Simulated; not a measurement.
# CHClGa (quartet): correlated methods under varied settings at a displaced geometry (v1)

Aim: run CHClGa (quartet) at one geometry under a spread of methods and options, and see what each costs and gives.

Program: an electronic-structure code, Gaussian basis. Level of theory: the settings change from run to run. These are calculated values, not measurements.

23 further runs of the same task are left out: 13 that didn't finish, 10 set aside as unsound or not needed.

## Step 1: The geometry

The geometry is a PBE0/def2-TZVP stationary point (not a proven minimum) with its atoms shifted at random (size 0.040 Å). No spin-orbit coupling is included. The filled d shell of Ga may be among the frozen orbitals whatever the setting's name suggests; the logs give the count.

4 atoms, charge 0, spin multiplicity 4.

Atoms are counted from 1 here; the program's logs count them from 0.

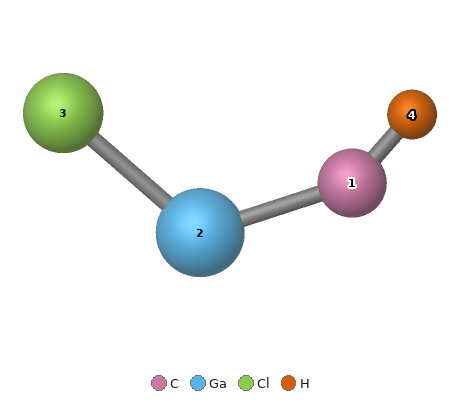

The structure; carbon pink, gallium blue, chlorine green, hydrogen orange; atoms are numbered from 1 in the order of the file.

Geometry (Å):

```
C    -0.0132   -0.9361    1.9098
Ga   -0.0140    0.3517    0.4660
Cl    0.0340   -0.3181   -1.6271
H    -0.0688   -1.9832    2.2427
```

## Step 2: BCCD(T) on UHF/cc-pVDZ

File in.yaml:

```yaml
crystal:
  periodic: [false, false, false]
  atoms:
    - {symbol: C, position_ang: [-0.013171, -0.936053, 1.909761]}
    - {symbol: Ga, position_ang: [-0.014004, 0.351654, 0.465952]}
    - {symbol: Cl, position_ang: [0.033960, -0.318078, -1.627102]}
    - {symbol: H, position_ang: [-0.068817, -1.983187, 2.242699]}
basis:
  gaussian: {orbitals: cc-pVDZ}
magnetization: {spin_polarized: true, initial_magnetization: 3}
correlation: {method: bccd_t, electrons: outside_noble_gas}
scf: {lower_state_search: light}
```

Run with:

```
$ dft run in.yaml --threads 1 --pin off --events-out ev --progress --plain --max-ram 2393MiB
```

What it wrote:

```text
Functional definition: HF
  name "HF"
  cite "Fock, Z. Phys. 61, 126 (1930) doi:10.1007/BF01340294"
  parent pbe
  exchange = exact_x
  correlation = 0
695 factors; integrals over basis functions are off by at most 6.8e-4 eV
mean field evaluation 1: about -65880.5114 eV, gradient 1.1e1 eV
mean field evaluation 2: about -65880.5398 eV, gradient 1.1e1 eV
mean field evaluation 4: about -65882.1057 eV, gradient 2.2e0 eV
mean field evaluation 8: about -65882.2121 eV, gradient 3.1e-1 eV
mean field evaluation 16: about -65882.2148 eV, gradient 1.5e-6 eV
mean field -65882.21483600 eV, -2421.1267386541 hartree, gradient 1.5e-6 eV, S^2 3.775653; 0 other end points of the search recorded, 0 dependent functions left out
20 core orbitals not correlated: weight in the atoms' cores, before any rotation towards them, 0.989 or more for the frozen orbitals, at most 0.013 for the correlated occupied ones
reference -65882.21483600 eV, -2421.1267386541 hartree; 9, 6 occupied and 35, 38 virtual orbitals, 695 factors
second order -6.93861133 eV of doubles, -0.00000000 eV of singles
cycle   1  -7.62322728 eV  change   -6.8e-1 eV  update   6.8e-2
cycle   2  -7.83461155 eV  change   -2.1e-1 eV  update   2.6e-2
cycle   3  -7.87495863 eV  change   -4.0e-2 eV  update   1.5e-2
cycle   4  -7.86716780 eV  change    7.8e-3 eV  update   5.8e-3
cycle   5  -7.86520816 eV  change    2.0e-3 eV  update   2.3e-3
cycle   6  -7.86570456 eV  change   -5.0e-4 eV  update   9.5e-4
cycle   7  -7.86574631 eV  change   -4.2e-5 eV  update   4.0e-4
cycle   8  -7.86577417 eV  change   -2.8e-5 eV  update   1.5e-4
cycle   9  -7.86574456 eV  change    3.0e-5 eV  update   6.3e-5
cycle  10  -7.86572257 eV  change    2.2e-5 eV  update   2.5e-5
cycle  11  -7.86572742 eV  change   -4.8e-6 eV  update   1.1e-5
perturbative correction -0.20100528 eV, -0.0073868077 hartree
Total energy: -65890.28156870 eV, -2421.4231856127 hartree
```

Run time: 3.3 s. Hardware: 1 thread of Arm Neoverse V2, shared host.

From the report: ⟨S²⟩ of the determinant 3.776 (pure quartet: 3.75); correlation -8.0667 eV; largest double amplitude 0.03.

## Step 3: CASSCF(9,8)/STO-3G

Edit in.yaml of step 2 so:

```diff
@@ -8,5 +8,5 @@
 basis:
-  gaussian: {orbitals: cc-pVDZ}
-magnetization: {spin_polarized: true, initial_magnetization: 3}
-correlation: {method: bccd_t, electrons: outside_noble_gas}
-scf: {lower_state_search: light}
+  gaussian: {orbitals: STO-3G}
+magnetization: {spin_polarized: false, initial_magnetization: 3}
+correlation: {active_space: {window: {electrons: 9, orbitals: 8}}}
+output: {forces: true}
```

The command is unchanged.

What it wrote (excerpt; [...] marks lines left out):

```text
Functional definition: HF
  name "HF"
  cite "Fock, Z. Phys. 61, 126 (1930) doi:10.1007/BF01340294"
  parent pbe
[...]
351 factors; integrals over basis functions are off by at most 3.3e-5 eV
[...]
mean field -65129.78573465 eV, -2393.4754791942 hartree, gradient 2.7e-6 eV, S^2 3.750000; 9 other end points of the search recorded, 0 dependent functions left out
reference -65129.78573465 eV, -2393.4754791942 hartree; 29, 26 occupied and 4, 7 virtual orbitals, 351 factors
state -65130.88376895 eV, -2393.5158312104 hartree
[...]
Total energy: -65130.88376895 eV, -2393.5158312104 hartree
Atom 0 at    -0.013171    -0.936053     1.909761 Å, force     0.448016     1.087513    -1.176362 eV/Å
Atom 1 at    -0.014004     0.351654     0.465952 Å, force    -0.278144    -1.512790     1.971157 eV/Å
Atom 2 at     0.033960    -0.318078    -1.627102 Å, force     0.082702    -0.196327    -0.171160 eV/Å
Atom 3 at    -0.068817    -1.983187     2.242699 Å, force    -0.252574     0.621605    -0.623635 eV/Å
Dipole moment:     0.029631     0.047141     0.558966 e Å
```

It took 11 s on 1 thread of Arm Neoverse V2, shared host.

From the report: 1,568 determinants; active occupations 2.00, 1.96, 1.70, 1.02, 1.00, 0.99, 0.30, 0.04.

## Step 4: MP2 on ROHF/6-31G*

Edit in.yaml of step 3 so:

```diff
@@ -8,5 +8,5 @@
 basis:
-  gaussian: {orbitals: STO-3G}
+  gaussian: {orbitals: "6-31G*"}
 magnetization: {spin_polarized: false, initial_magnetization: 3}
-correlation: {active_space: {window: {electrons: 9, orbitals: 8}}}
-output: {forces: true}
+hamiltonian: {pseudopotentials: {relativity: none}}
+correlation: {method: mp2, electrons: outside_noble_gas}
```

The command is unchanged.

What it wrote:

```text
Functional definition: HF
  name "HF"
  cite "Fock, Z. Phys. 61, 126 (1930) doi:10.1007/BF01340294"
  parent pbe
  exchange = exact_x
  correlation = 0
649 factors; integrals over basis functions are off by at most 7.3e-4 eV
mean field evaluation 1: about -65872.9907 eV, gradient 1.4e1 eV
mean field evaluation 2: about -65873.0224 eV, gradient 1.5e1 eV
mean field evaluation 4: about -65874.4511 eV, gradient 2.4e0 eV
mean field evaluation 8: about -65874.5085 eV, gradient 3.2e-1 eV
mean field -65874.51030572 eV, -2420.8436023885 hartree, gradient 5.2e-6 eV, S^2 3.750000; 0 other end points of the search recorded, 0 dependent functions left out
mean field evaluation 16: about -65873.0787 eV, gradient 1.2e1 eV
20 core orbitals not correlated: weight in the atoms' cores, before any rotation towards them, 0.988 or more for the frozen orbitals, at most 0.015 for the correlated occupied ones
reference -65874.51030572 eV, -2420.8436023885 hartree; 9, 6 occupied and 42, 45 virtual orbitals, 649 factors
second order -6.72634530 eV of doubles, -0.12250704 eV of singles
Total energy: -65881.35915806 eV, -2421.0952930696 hartree
```

Run time: 1.5 s. Hardware: 1 thread of Arm Neoverse V2, shared host.

## Step 5: CCSD on UHF/6-31G*

Edit in.yaml of step 4 so:

```diff
@@ -9,4 +9,3 @@
   gaussian: {orbitals: "6-31G*"}
-magnetization: {spin_polarized: false, initial_magnetization: 3}
-hamiltonian: {pseudopotentials: {relativity: none}}
-correlation: {method: mp2, electrons: outside_noble_gas}
+magnetization: {spin_polarized: true, initial_magnetization: 3}
+correlation: {method: ccsd, electrons: outside_noble_gas}
```

Same command.

What it wrote (excerpt; [...] marks lines left out):

```text
Functional definition: HF
  name "HF"
  cite "Fock, Z. Phys. 61, 126 (1930) doi:10.1007/BF01340294"
  parent pbe
[...]
649 factors; integrals over basis functions are off by at most 7.3e-4 eV
[...]
mean field -65874.74281715 eV, -2420.8521470258 hartree, gradient 2.5e-6 eV, S^2 3.776459; 0 other end points of the search recorded, 0 dependent functions left out
20 core orbitals not correlated: weight in the atoms' cores, before any rotation towards them, 0.987 or more for the frozen orbitals, at most 0.016 for the correlated occupied ones
reference -65874.74281715 eV, -2420.8521470258 hartree; 9, 6 occupied and 42, 45 virtual orbitals, 649 factors
second order -6.62300540 eV of doubles, -0.00000000 eV of singles
cycle   1  -7.25609113 eV  change   -6.3e-1 eV  update   6.9e-2
[...]
cycle  11  -7.53541075 eV  change   -2.3e-6 eV  update   8.0e-6
Total energy: -65882.27822790 eV, -2421.1290682631 hartree
```

It took 2.8 s on 1 thread of Arm Neoverse V2, shared host.

From the report: ⟨S²⟩ of the determinant 3.776 (pure quartet: 3.75); correlation -7.5354 eV; T1 0.018; largest double amplitude 0.03.

## Step 6: MRCISD+Q(relaxed)(15,9)/STO-3G

Edit in.yaml of step 5 so:

```diff
@@ -8,4 +8,4 @@
 basis:
-  gaussian: {orbitals: "6-31G*"}
-magnetization: {spin_polarized: true, initial_magnetization: 3}
-correlation: {method: ccsd, electrons: outside_noble_gas}
+  gaussian: {orbitals: STO-3G, fitting: {mean_field: def2-universal-jkfit}}
+magnetization: {spin_polarized: false, initial_magnetization: 3}
+correlation: {method: fic_mrcisd_q_relaxed, electrons: outside_noble_gas, active_space: {window: {electrons: 15, orbitals: 9}}}
```

Launched as before.

What it wrote (excerpt; [...] marks lines left out):

```text
Functional definition: HF
  name "HF"
  cite "Fock, Z. Phys. 61, 126 (1930) doi:10.1007/BF01340294"
  parent pbe
[...]
487 factors; integrals over basis functions are off by at most 1.6e-2 eV
[...]
mean field -65129.80111795 eV, -2393.4760445197 hartree, gradient 1.3e-6 eV, S^2 3.750000; 9 other end points of the search recorded, 0 dependent functions left out
reference -65129.80111795 eV, -2393.4760445197 hartree; 29, 26 occupied and 4, 7 virtual orbitals, 487 factors
state -65129.80573650 eV, -2393.4762142484 hartree
contracted CI cycle   1: correlation -0.00000000 eV, -0.0000000000 hartree, residual 8.63e0 eV
contracted CI cycle   2: correlation -1.87676933 eV, -0.0689700009 hartree, residual 2.02e0 eV
contracted CI cycle   3: correlation -2.01199177 eV, -0.0739393338 hartree, residual 7.91e-1 eV
contracted CI cycle   4: correlation -2.03333434 eV, -0.0747236587 hartree, residual 3.52e-1 eV
contracted CI cycle   5: correlation -2.03792330 eV, -0.0748923000 hartree, residual 1.68e-1 eV
contracted CI cycle   6: correlation -2.03890262 eV, -0.0749282894 hartree, residual 8.11e-2 eV
contracted CI cycle   7: correlation -2.03913869 eV, -0.0749369648 hartree, residual 3.70e-2 eV
contracted CI cycle   8: correlation -2.03918754 eV, -0.0749387600 hartree, residual 1.63e-2 eV
contracted CI cycle   9: correlation -2.03919743 eV, -0.0749391233 hartree, residual 8.32e-3 eV
contracted CI cycle  10: correlation -2.03920021 eV, -0.0749392254 hartree, residual 4.69e-3 eV
contracted CI cycle  11: correlation -2.03920112 eV, -0.0749392588 hartree, residual 2.62e-3 eV
contracted CI cycle  12: correlation -2.03920136 eV, -0.0749392677 hartree, residual 1.28e-3 eV
state -65129.80573650 eV, -2393.4762142484 hartree; corrected -65131.99644805 eV, -2393.5567214132 hartree
WARN: 3 active orbitals are nearly empty or full. The corrections depend on them more than the energy does, and are more stable in an active space without them
Total energy: -65131.99644805 eV, -2393.5567214132 hartree
```

It took 11 s on 1 thread of Arm Neoverse V2, shared host; peak memory 0.42 GiB.

From the report: 84 determinants; active occupations 2.00, 2.00, 2.00, 2.00, 2.00, 2.00, 1.00, 1.00, 1.00. The report marks this result as in doubt.

## Step 7: BCCD on UHF/cc-pVDZ

File in.yaml:

```yaml
crystal:
  periodic: [false, false, false]
  atoms:
    - {symbol: C, position_ang: [-0.013171, -0.936053, 1.909761]}
    - {symbol: Ga, position_ang: [-0.014004, 0.351654, 0.465952]}
    - {symbol: Cl, position_ang: [0.033960, -0.318078, -1.627102]}
    - {symbol: H, position_ang: [-0.068817, -1.983187, 2.242699]}
basis:
  gaussian: {orbitals: cc-pVDZ}
magnetization: {spin_polarized: true, initial_magnetization: 3}
correlation: {method: bccd, electrons: outside_noble_gas}
scf: {lower_state_search: full}
```

Launched as before.

What it wrote (excerpt; [...] marks lines left out):

```text
Functional definition: HF
  name "HF"
  cite "Fock, Z. Phys. 61, 126 (1930) doi:10.1007/BF01340294"
  parent pbe
[...]
695 factors; integrals over basis functions are off by at most 6.8e-4 eV
[...]
mean field -65882.21483600 eV, -2421.1267386541 hartree, gradient 1.5e-6 eV, S^2 3.775653; 4 other end points of the search recorded, 0 dependent functions left out
20 core orbitals not correlated: weight in the atoms' cores, before any rotation towards them, 0.989 or more for the frozen orbitals, at most 0.013 for the correlated occupied ones
reference -65882.21483600 eV, -2421.1267386541 hartree; 9, 6 occupied and 35, 38 virtual orbitals, 695 factors
second order -6.93861133 eV of doubles, -0.00000000 eV of singles
cycle   1  -7.62322728 eV  change   -6.8e-1 eV  update   6.8e-2
[...]
cycle  11  -7.86572742 eV  change   -4.8e-6 eV  update   1.1e-5
Total energy: -65890.08056342 eV, -2421.4157988050 hartree
```

Run time: 5.5 s. Hardware: 1 thread of Arm Neoverse V2, shared host.

From the report: ⟨S²⟩ of the determinant 3.776 (pure quartet: 3.75); correlation -7.8657 eV; largest double amplitude 0.03.

## Step 8: MP2 on ROHF/cc-pVDZ

Edit in.yaml of step 7 so:

```diff
@@ -9,4 +9,4 @@
   gaussian: {orbitals: cc-pVDZ}
-magnetization: {spin_polarized: true, initial_magnetization: 3}
-correlation: {method: bccd, electrons: outside_noble_gas}
-scf: {lower_state_search: full}
+magnetization: {spin_polarized: false, initial_magnetization: 3}
+correlation: {method: mp2, electrons: outside_noble_gas}
+output: {forces: true}
```

The command is unchanged.

What it wrote (excerpt; [...] marks lines left out):

```text
Functional definition: HF
  name "HF"
  cite "Fock, Z. Phys. 61, 126 (1930) doi:10.1007/BF01340294"
  parent pbe
[...]
695 factors; integrals over basis functions are off by at most 6.8e-4 eV
[...]
mean field -65881.98771861 eV, -2421.1183922436 hartree, gradient 3.0e-6 eV, S^2 3.750000; 0 other end points of the search recorded, 0 dependent functions left out
[...]
20 core orbitals not correlated: weight in the atoms' cores, before any rotation towards them, 0.989 or more for the frozen orbitals, at most 0.013 for the correlated occupied ones
reference -65881.98771861 eV, -2421.1183922436 hartree; 9, 6 occupied and 35, 38 virtual orbitals, 695 factors
second order -7.04265366 eV of doubles, -0.12006536 eV of singles
[...]
Total energy: -65889.15043762 eV, -2421.3816173123 hartree
Atom 0 at    -0.013171    -0.936053     1.909761 Å, force    -0.087660    -0.462377     0.286803 eV/Å
Atom 1 at    -0.014004     0.351654     0.465952 Å, force     0.046403     0.422037    -0.342678 eV/Å
Atom 2 at     0.033960    -0.318078    -1.627102 Å, force    -0.014054    -0.041377     0.038428 eV/Å
Atom 3 at    -0.068817    -1.983187     2.242699 Å, force     0.055311     0.081717     0.017447 eV/Å
Dipole moment:    -0.023880     0.043375     0.418407 e Å
```

It took 3.3 s on 1 thread of Arm Neoverse V2, shared host.

## Step 9: CCSD on ROHF/cc-pVDZ

Edit in.yaml of step 8 so:

```diff
@@ -10,3 +10,3 @@
 magnetization: {spin_polarized: false, initial_magnetization: 3}
-correlation: {method: mp2, electrons: outside_noble_gas}
-output: {forces: true}
+correlation: {method: ccsd, electrons: valence}
+scf: {lower_state_search: full}
```

Launched as before.

What it wrote (excerpt; [...] marks lines left out):

```text
Functional definition: HF
  name "HF"
  cite "Fock, Z. Phys. 61, 126 (1930) doi:10.1007/BF01340294"
  parent pbe
[...]
695 factors; integrals over basis functions are off by at most 6.8e-4 eV
[...]
mean field -65881.98771861 eV, -2421.1183922436 hartree, gradient 3.0e-6 eV, S^2 3.750000; 6 other end points of the search recorded, 0 dependent functions left out
15 core orbitals not correlated: weight in the atoms' cores, before any rotation towards them, 1.000 or more for the frozen orbitals, at most 0.000 for the correlated occupied ones
reference -65881.98771861 eV, -2421.1183922436 hartree; 14, 11 occupied and 35, 38 virtual orbitals, 695 factors
second order -7.53759796 eV of doubles, -0.12627369 eV of singles
cycle   1  -8.31487741 eV  change   -6.5e-1 eV  update   7.3e-2
[...]
cycle  10  -8.60866002 eV  change    6.5e-6 eV  update   2.2e-5
Total energy: -65890.59637862 eV, -2421.4347546641 hartree
```

Wall time 7.5 s (1 thread of Arm Neoverse V2, shared host).

From the report: correlation -8.6087 eV; T1 0.018; largest double amplitude 0.03.

## Step 10: BCCD on ROHF/cc-pVDZ

Edit in.yaml of step 9 so:

```diff
@@ -10,3 +10,3 @@
 magnetization: {spin_polarized: false, initial_magnetization: 3}
-correlation: {method: ccsd, electrons: valence}
-scf: {lower_state_search: full}
+correlation: {method: bccd, electrons: outside_noble_gas}
+output: {forces: true}
```

Same command.

What it wrote (excerpt; [...] marks lines left out):

```text
Functional definition: HF
  name "HF"
  cite "Fock, Z. Phys. 61, 126 (1930) doi:10.1007/BF01340294"
  parent pbe
[...]
695 factors; integrals over basis functions are off by at most 6.8e-4 eV
[...]
mean field -65881.98771861 eV, -2421.1183922436 hartree, gradient 3.0e-6 eV, S^2 3.750000; 0 other end points of the search recorded, 0 dependent functions left out
[...]
20 core orbitals not correlated: weight in the atoms' cores, before any rotation towards them, 0.989 or more for the frozen orbitals, at most 0.013 for the correlated occupied ones
reference -65881.98771861 eV, -2421.1183922436 hartree; 9, 6 occupied and 35, 38 virtual orbitals, 695 factors
second order -7.04265366 eV of doubles, -0.12006536 eV of singles
cycle   1  -7.85907079 eV  change   -6.9e-1 eV  update   6.8e-2
[...]
cycle  14  -8.08402074 eV  change    1.0e-7 eV  update   9.9e-7
[...]
Total energy: -65890.07173935 eV, -2421.4154745264 hartree
Atom 0 at    -0.013171    -0.936053     1.909761 Å, force    -0.077931    -0.390839     0.317913 eV/Å
Atom 1 at    -0.014004     0.351654     0.465952 Å, force     0.043547     0.503531    -0.354616 eV/Å
Atom 2 at     0.033960    -0.318078    -1.627102 Å, force    -0.012229    -0.059760    -0.022935 eV/Å
Atom 3 at    -0.068817    -1.983187     2.242699 Å, force     0.046612    -0.052932     0.059639 eV/Å
Dipole moment:    -0.023356     0.040216     0.414006 e Å
```

Run time: 9 s. Hardware: 1 thread of Arm Neoverse V2, shared host; peak memory 0.27 GiB.

From the report: correlation -8.0840 eV; largest double amplitude 0.03.

## Step 11: The runs in one table

Where basis and cores are those of an earlier UCCSDT(Q)/cc-pVDZ run (-65890.3286 eV), and the state is the same kind, the miss against it is given. † marks a result that the program doubts.

| level | correlated | functions | energy (eV) | from UCCSDT(Q) (meV) | time |
| --- | --- | --- | --- | --- | --- |
| BCCD(T) on UHF/cc-pVDZ | outside noble gas | 64 | -65890.2816 | 47.1 | 3.3 s |
| CASSCF(9,8)/STO-3G |  | 33 | -65130.8838 |  | 11 s |
| MP2 on ROHF/6-31G* | outside noble gas | 71 | -65881.3592 |  | 1.5 s |
| CCSD on UHF/6-31G* | outside noble gas | 71 | -65882.2782 |  | 2.8 s |
| MRCISD+Q(relaxed)(15,9)/STO-3G † | outside noble gas | 33 | -65131.9964 |  | 11 s |
| BCCD on UHF/cc-pVDZ | outside noble gas | 64 | -65890.0806 | 248.1 | 5.5 s |
| MP2 on ROHF/cc-pVDZ | outside noble gas | 64 | -65889.1504 | 1178.2 | 3.3 s |
| CCSD on ROHF/cc-pVDZ | valence | 64 | -65890.5964 |  | 7.5 s |
| BCCD on ROHF/cc-pVDZ | outside noble gas | 64 | -65890.0717 | 256.9 | 9 s |

## Step 12: Results

| quantity | value |
| --- | --- |
| runs | 9 |
| quickest | MP2 on ROHF/6-31G*, 1.5 s |
| slowest | CASSCF(9,8)/STO-3G, 11 s |

What this shows: Total energies in different bases, with other cores or another treatment of relativity can't be set against each other. CASSCF(9,8)/STO-3G took 7 times as long as MP2 on ROHF/6-31G*; the jobs differ in more than the method. Among the correlated runs with a miss given, it spans +47 to +1178 meV.
